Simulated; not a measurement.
# TiS2: optical spectrum from first principles

Aim: the dielectric function of TiS2, and the optical constants that follow from it.

Program: an electronic-structure code. Level of theory: DFT, PBE, plane-wave PAW, default files, scalar-relativistic, independent-particle optical response without local fields. Results are calculated unless marked as measured.

### 1. The structure

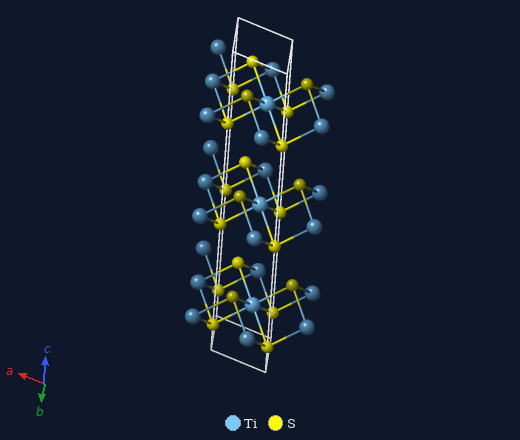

The cell as given, from a free direction (titanium blue, sulfur yellow). Some periodic images of atoms are drawn too.

### 2. Ground state and bands

The self-consistent density comes first; it also tells whether there is a gap, which decides the occupations and the need for a Drude term.

This step: DFT, PBE, plane-wave PAW, default files, scalar-relativistic, ground state.

Input file input.yaml:

```yaml
crystal:
  lattice:
    - [3.4257416928, 0.0, 0.0]
    - [-1.7128708464, 2.9667793328, 0.0]
    - [0.0, 0.0, 18.051764491]
  atoms:
    - { symbol: Ti, position: [0.3333333333, 0.6666666667, 0.16314089] }
    - { symbol: Ti, position: [0.3333333333, 0.6666666667, 0.83708163] }
    - { symbol: Ti, position: [0.3333333333, 0.6666666667, 0.49978761] }
    - { symbol: S, position: [0.0, 0.0, 0.42209439] }
    - { symbol: S, position: [0.0, 0.0, 0.08559468] }
    - { symbol: S, position: [0.0, 0.0, 0.75928381] }
    - { symbol: S, position: [0.6666666667, 0.3333333333, 0.24087946] }
    - { symbol: S, position: [0.6666666667, 0.3333333333, 0.91468248] }
    - { symbol: S, position: [0.6666666667, 0.3333333333, 0.57745504] }
kpoints:
  mp_grid: { grid: [8, 8, 2] }
  band_path:
    path:
      - [[0.0, 0.0, 0.0], [0.5, 0.0, 0.0], [0.33333333, 0.33333333, 0.0], [0.0, 0.0, 0.0], [0.0, 0.0, 0.5], [0.5, 0.0, 0.5], [0.33333333, 0.33333333, 0.5], [0.0, 0.0, 0.5]]
      - [[0.5, 0.0, 0.5], [0.5, 0.0, 0.0]]
      - [[0.33333333, 0.33333333, 0.0], [0.33333333, 0.33333333, 0.5]]
    npoints: 6
scf:
  occupations: { method: fermi_dirac, width: 0.05 }
  n_extra_bands: 13
hamiltonian:
  xc: pbe
  pseudopotentials: { kind: paw }
output:
  forces: true
  stress: true
  populations: true
  write_bands: true
```

On the command line:

```console
$ dft run input.yaml --threads 4 --pin off --max-ram 8192MiB --backend cpu --events-out ev --progress --plain --runs-dir out
```

Numbers of over 12 decimals in the logs are rounded to 6 here.

What it wrote:

```text
scf.n_extra_bands = 13 over 36 filled bands (N_el = 72.0): the run solves 49 bands
Engine: dft, x86_64-unknown-linux-gnu
Pseudopotentials: kind: paw
Pseudopotential: Ti, paw, valence charge 12, recommended cutoff 420 eV (normal), Ti.paw
Pseudopotential: S, paw, valence charge 6, recommended cutoff 420 eV (normal), S.paw
Functional definition: PBE
  parameter kappa = 0.804
  parameter beta = 0.066725
  exchange = pbe_x(kappa = kappa, mu = beta*pi^2/3)
  correlation = pbe_c(beta = beta)
Crystal: 9 atoms, lattice volume = 183.468 Å³
Basis set: ecut = 420 eV, 3577 PW (Γ), exchange–correlation on 48×48×250 points (8 copies of the dense FFT grid, shifted against one another)
Bands: 49, of which v1, the nominal top of the filled ones, is band 36 counted from 1 (35 counted from 0)
Symmetry: 6 space group operations
Space group: P3m1 (ITA 156), of the structure as read, at distance tolerance 5.7e-5 Å
k-points: 20 of 128 (time reversal used)
Non-local potential: Ti, projectors of the file, l = 0: 3, l = 1: 2, l = 2: 3, l = 3: 1
Non-local potential: S, projectors of the file, l = 0: 2, l = 1: 2, l = 2: 2
PAW form: soft (Blöchl's): semilocal exchange-correlation on the pseudo side does not see the compensation charge
PAW one-centre angular grid: Ti, 590 points (default); XC on 64 Gauss nodes
PAW one-centre angular grid: S, 110 points (default); XC on 64 Gauss nodes
Initial density: superposition of atomic densities (neutral atoms: chi_scale 0, normalization atom), corrected by the library's trained network
Initial wavefunctions: pseudopotential atomic-orbital guess
Functional: x = pbe(κ = 0.804, μ = 0.219515), c = pbe(β = 0.066725)
SCF iter   1: F=—  HF=-12923.065836 eV  |F-HF|=—  |Δ(HF+E_count)|=         —  Δρ=3.72e-3  dr2=4.86e-2  ethr=1.77e-3  ⟨swp⟩=7.3  Hψ=4037  notcnv=0  defer=4
preconditioner: auto → LDOS  [metal: Δε(μ)=0.049 eV  Ē_g=7.104 eV  σ=0.050 eV  W_gap=0.24  n_scr=42 (ndim 8)  ℏωp=19.0 eV  f_vac=0.028  D(μ)=1.34/eV (n_scr^D=6)  β→1.0]
SCF iter   2: F=—  HF=-12923.097055 eV  |F-HF|=—  |Δ(HF+E_count)|=   3.12e-2  Δρ=9.48e-3  dr2=3.35e-1  ethr=6.76e-5  ⟨swp⟩=2.9  Hψ=2166  notcnv=0  defer=65
SCF iter   3: F=—  HF=-12923.061114 eV  |F-HF|=—  |Δ(HF+E_count)|=   3.59e-2  Δρ=7.53e-4  dr2=2.73e-3  ethr=6.76e-5  ⟨swp⟩=2.6  Hψ=1518  notcnv=0  defer=65
SCF iter   4: F=—  HF=-12923.060833 eV  |F-HF|=—  |Δ(HF+E_count)|=   2.81e-4  Δρ=2.40e-4  dr2=2.59e-4  ethr=3.80e-6  ⟨swp⟩=2.0  Hψ=1282  notcnv=0  defer=65
SCF iter   5: F=—  HF=-12923.060782 eV  |F-HF|=—  |Δ(HF+E_count)|=   5.11e-5  Δρ=5.72e-5  dr2=1.15e-5  ethr=3.59e-7  ⟨swp⟩=2.0  Hψ=1318  notcnv=0  defer=65
SCF iter   6: F=—  HF=-12923.060531 eV  |F-HF|=—  |Δ(HF+E_count)|=   2.50e-4  Δρ=3.87e-5  dr2=5.93e-6  ethr=1.60e-8  ⟨swp⟩=2.0  Hψ=1371  notcnv=0  defer=65
SCF iter   7: F=-12923.060531 eV  HF=-12923.060531 eV  |F-HF|=5.91e-8  |Δ(HF+E_count)|=   7.32e-7  Δρ=6.38e-6  dr2=8.70e-8  ethr=1.39e-10  ⟨swp⟩=8.3  Hψ=4215  notcnv=0
SCF 1 converged in 7 iterations: F = -12923.060531 eV  dr2 = 8.70e-8
  greatest PAW one-centre occupation: 0.999 electrons in one spin orbital (limit 2), on the Ti atom at site 2 (counted from 0), in its partial waves of l = 0
NSCF: frozen V_eff on 57 k-points
SCF converged after 7 iterations
Free energy (F): -12923.060531 eV
Harris-Foulkes:  -12923.060531 eV  (|F-HF|=5.91e-8)
Internal energy: -12923.046625 eV  (E = F + TS)
E sigma→0 (E₀):  -12923.053578 eV
Entropy (-TS):   -0.013906 eV (-1.545 meV/atom)
Fermi energy:    6.962004 eV
--- Per-component energies (eV) ---
  E_band       = -705.334126
  E_kinetic    = 1455.259091
  E_local      = -5278.805517  (includes V_loc(G=0)·N_el)
  E_nonlocal   = 187.856017
  E_hartree    = 2179.283324
  E_xc         = -877.044758
  E_vxc        = -892.928014  (∫ρ·V_xc dr)
  E_paw        = -6740.240272  (= ΣΔE_a)
  E_vpaw       = -535.266809  (= ΣTr[D̂ρ^β])
  E_aug_tail   = 0.000387  (compensation charges beyond the density's cutoff)
  E_ewald      = -3849.354897
  E_smearing   = -0.013906  (= −TS)
  E_closure    = 0.000000  (closes the sum)
  Σ components = -12923.060531   (vs F -12923.060531, Δ=0.00e0)
--- Forces (eV/Å), atoms counted from 1 ---
  atom   1  Ti     0.00000000    -0.00000000     0.02585691
  atom   2  Ti    -0.00000000     0.00000000    -0.02616922
  atom   3  Ti    -0.00000000     0.00000000    -0.00313798
  atom   4  S      0.00000000    -0.00000000    -0.13470683
  atom   5  S      0.00000000    -0.00000000    -0.12887765
  atom   6  S      0.00000000    -0.00000000    -0.12449037
  atom   7  S     -0.00000000     0.00000000     0.13561336
  atom   8  S     -0.00000000     0.00000000     0.11666402
  atom   9  S     -0.00000000     0.00000000     0.13924967
  max |Σ_I F_I| component: 1.91e-6 eV/Å
--- Stress (GPa, compression-positive) ---
        0.129960      -0.000000       0.000000
        0.000000       0.129960      -0.000000
        0.000000      -0.000000       1.581656
  P = ⅓ Tr σ = 0.6139 GPa (6.139 kbar)
--- Band table (eV; the first three rows and the last of 20) ---
  k-point 0: bands = [... 32 lower, 6.9096, 6.9096, 6.9632, 6.9632, 7.3934, 7.3934, 7.3942, 7.3942, ... 9 higher]
  k-point 1: bands = [... 32 lower, 6.9389, 6.9389, 6.9469, 6.9469, 7.3917, 7.3917, 7.3968, 7.3968, ... 9 higher]
  k-point 2: bands = [... 32 lower, 6.2420, 6.3040, 6.3144, 6.6581, 7.5638, 7.5736, 7.5899, 7.9852, ... 9 higher]
  k-point 19: bands = [... 32 lower, 4.6445, 4.7105, 4.7166, 4.9012, 7.9132, 7.9767, 7.9826, 8.4870, ... 9 higher]
--- Löwdin populations: 9 sites ---
  site symbol       q [e]
     0     Ti     11.2091
     1     Ti     11.2088
     2     Ti     11.2078
     3      S      6.3199
     4      S      6.3195
     5      S      6.3202
     6      S      6.3201
     7      S      6.3197
     8      S      6.3198
  spilling = 0.006320 (of n_electrons = 72.000000)
```

Run time: 23 s. Hardware: 4 threads of Intel Xeon Platinum 8488C (Sapphire Rapids), shared host; peak memory 0.85 GiB.

Read-outs, printed or worked out from the files:

* free energy: -12923.0605 eV
* Fermi energy: 6.962 eV
* electrons: 72
* symmetry operations: 6
* pressure: 0.6139 GPa
* volume: 183.5 Å³
* gap on the path: 0 eV

There are states at the Fermi level within the smearing, so the occupations stay smeared and the carriers get a Drude term. The cell is left with a pressure of 0.6 GPa and forces up to 0.14 eV/Å, as it stands unrelaxed at this level.

The electronic bands at the labelled points (eV, zero at the Fermi level; # counts the bands kept):

```csv
point,#21,#22,#23,#24,#25,#26,#27,#28
Γ,-0.05,-0.05,0.00,0.00,0.43,0.43,0.43,0.43
M,-1.64,-1.54,-1.43,-1.41,0.07,0.08,0.21,1.45
K,-2.33,-2.33,-2.31,-2.31,1.07,1.07,1.08,1.54
Γ,-0.05,-0.05,0.00,0.00,0.43,0.43,0.43,0.43
A,-0.02,-0.02,-0.01,-0.01,0.43,0.43,0.43,0.43
L,-1.51,-1.49,-1.47,-1.38,0.01,0.17,0.18,1.45
H,-2.44,-2.44,-2.26,-2.26,1.07,1.07,1.08,1.50
A,-0.02,-0.02,-0.01,-0.01,0.43,0.43,0.43,0.43
jump to L,-1.51,-1.49,-1.47,-1.38,0.01,0.17,0.18,1.45
M,-1.64,-1.54,-1.43,-1.41,0.07,0.08,0.21,1.45
jump to K,-2.33,-2.33,-2.31,-2.31,1.07,1.07,1.08,1.54
H,-2.44,-2.44,-2.26,-2.26,1.07,1.07,1.08,1.50
```

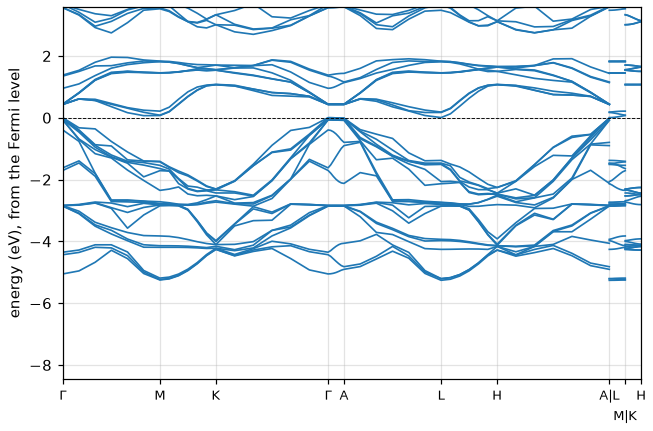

Electronic bands along the path.

### 3. Spectrum

The spectrum is a sum over vertical transitions between filled and empty bands at the fixed density, so many empty bands are needed.

This step: DFT, PBE, plane-wave PAW, default files, scalar-relativistic, independent-particle optical response without local fields.

input.yaml, the sections that differ from step 2:

```yaml
kpoints:
  mp_grid: { grid: [8, 8, 2] }
scf:
  occupations: { method: fermi_dirac, width: 0.05 }
output:
  optics:
    e_range: [0, 14]
    de: 0.05
    sigma: 0.1
    drude_damping: 0.05
    nscf_kmesh: { grid: [9, 9, 2] }
    bands: { spectra_wanted_up_to: 14 }
# crystal, hamiltonian: as in step 2
```

What it wrote:

```text
[...]
Crystal: 9 atoms, lattice volume = 183.468 Å³
Basis set: ecut = 420 eV, 3577 PW (Γ)
Bands: 45, of which v1, the nominal top of the filled ones, is band 36 counted from 1 (35 counted from 0)
Symmetry: 6 space group operations
[...]
k-points: 20 of 128 (time reversal used)
[...]
SCF iter   1: F=—  HF=-12923.065638 eV  |F-HF|=—  |Δ(HF+E_count)|=         —  Δρ=3.70e-3  dr2=4.80e-2  ethr=1.77e-3  ⟨swp⟩=5.8  Hψ=3420  notcnv=0
[...]
SCF iter  11: F=-12923.060571 eV  HF=-12923.060571 eV  |F-HF|=7.28e-12  |Δ(HF+E_count)|=  1.46e-11  Δρ=3.26e-8  dr2=2.56e-12  ethr=1.00e-12  ⟨swp⟩=3.8  Hψ=1831  notcnv=0
SCF 1 converged in 11 iterations: F = -12923.060571 eV  dr2 = 2.56e-12
[...]
NSCF: frozen V_eff on 24 k-points
output.optics: what the bands over the 97 summed would add to eps1, eps2 and the energy-loss function is held between a lower and an upper bound (7 Lanczos steps). eps1, eps2 and their loss function (loss_summed_bands) are given on every row as the summed bands alone make them. Along an axis, on a row where the two bounds hold the loss function to about 1 % of the greater of itself and 0.5 % of |1/eps|, its cell (loss_completed) is given, with the completed eps1 and eps2 that it is formed of (a cell that is left empty reads nan in the table and null in the record). The two bounds hold it so along every axis on all 280 rows up to 14.000 eV. [rest of the remark cut]
SCF converged after 11 iterations
Free energy (F): -12923.060571 eV
[...]
Internal energy: -12923.046668 eV  (E = F + TS)
E sigma→0 (E₀):  -12923.053619 eV
Entropy (-TS):   -0.013903 eV (-1.545 meV/atom)
Fermi energy:    6.962021 eV
[...]
--- Band table (eV; the first three rows and the last of 20) ---
  k-point 0: bands = [... 32 lower, 6.9096, 6.9096, 6.9632, 6.9632, 7.3934, 7.3934, 7.3943, 7.3943, ... 5 higher]
  k-point 1: bands = [... 32 lower, 6.9389, 6.9389, 6.9469, 6.9469, 7.3918, 7.3918, 7.3969, 7.3969, ... 5 higher]
  k-point 2: bands = [... 32 lower, 6.2420, 6.3040, 6.3144, 6.6581, 7.5638, 7.5737, 7.5900, 7.9852, ... 5 higher]
  k-point 19: bands = [... 32 lower, 4.6445, 4.7105, 4.7166, 4.9012, 7.9133, 7.9768, 7.9827, 8.4871, ... 5 higher]
```

Wall time 9 min (4 threads); peak memory 2.3 GiB.

Read-outs, printed or worked out from the files:

* main peak of the optical conductivity above 1 eV, first axis: 1.749 eV
* centre of weight of the strongest loss peak in the window: 7.154 eV
* Drude plasma energy, first axis: 0.9153 eV
* bands summed: 97
* spectra valid up to: 18.77 eV
* program's estimate of the k-sum error in Im epsilon: 0.07 %
* electrons in the f-sum: 51.25

The Im ε has structure finer than the step of the table below, so its rows give means over 0.5 eV, whole bins alone (the curve runs from 0.3 to 14 eV). Peaks (eV: height): E ∥ x or y 1.70: 33.4, 4.15: 12.3; E ∥ z 1.55: 10.1, 4.15: 12.7, 4.95: 10.6, 9.80: 5.96, 11.05: 6.15.

Im ε against photon energy; means over each step:

```csv
photon energy (eV),E ∥ x or y,E ∥ z
1.0,13.1,3.83
1.5,24.4,8.51
2.0,17.7,5.78
2.5,5.24,3.07
3.0,7.18,2.62
3.5,9.92,5.05
4.0,11.9,10.6
4.5,10.6,9.02
5.0,8.52,9.73
5.5,5.46,5.85
6.0,4.17,4.93
6.5,2.64,3.92
7.0,1.34,3.55
7.5,1.61,3.22
8.0,2.00,3.17
8.5,2.45,3.56
9.0,3.52,5.07
9.5,4.29,5.01
10.0,4.83,5.06
10.5,3.88,3.08
11.0,4.36,5.20
11.5,3.72,4.13
12.0,3.08,3.54
12.5,3.03,3.23
13.0,2.50,2.79
13.5,2.35,2.51
```

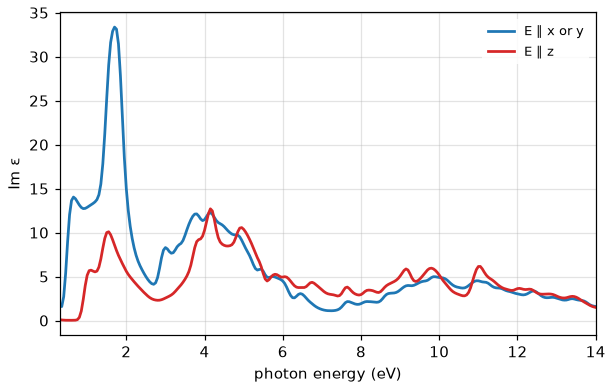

Im ε, plotted against photon energy.

Table of Re ε by photon energy:

| photon energy (eV) | E ∥ x or y | E ∥ z |
| --- | --- | --- |
| 1 | 19.6 | 14.6 |
| 2 | -7.90 | 4.93 |
| 3 | 6.24 | 8.05 |
| 4 | 3.26 | 9.17 |
| 5 | -2.95 | 1.34 |
| 6 | -2.61 | 0.465 |
| 7 | -0.557 | 0.465 |
| 8 | 1.62 | 2.01 |
| 9 | 2.50 | 2.67 |
| 10 | 0.638 | -0.771 |
| 11 | -0.136 | 0.803 |
| 12 | -1.01 | -0.904 |
| 13 | -1.34 | -1.65 |
| 14 | -1.54 | -1.87 |

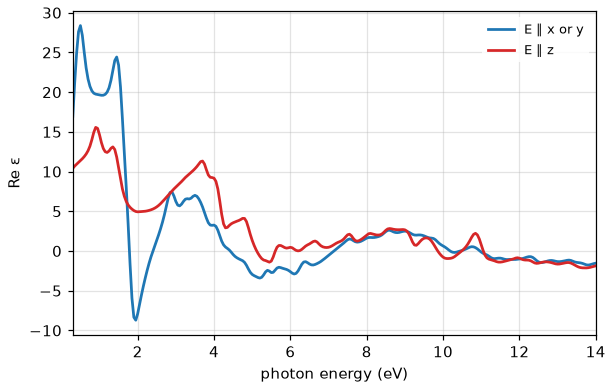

Re ε, plotted against photon energy.

[end of part 1 of 2]

[Logs are printed without paths, hosts, clocks, repeated set-up lines and the standing remarks that a program may print on its own settings, such as how far it seeks lower states.]

[Hosts, paths, dates, database ids (printed as entryN), source tags and the programs' standing remarks are cut or masked in the printed files.]
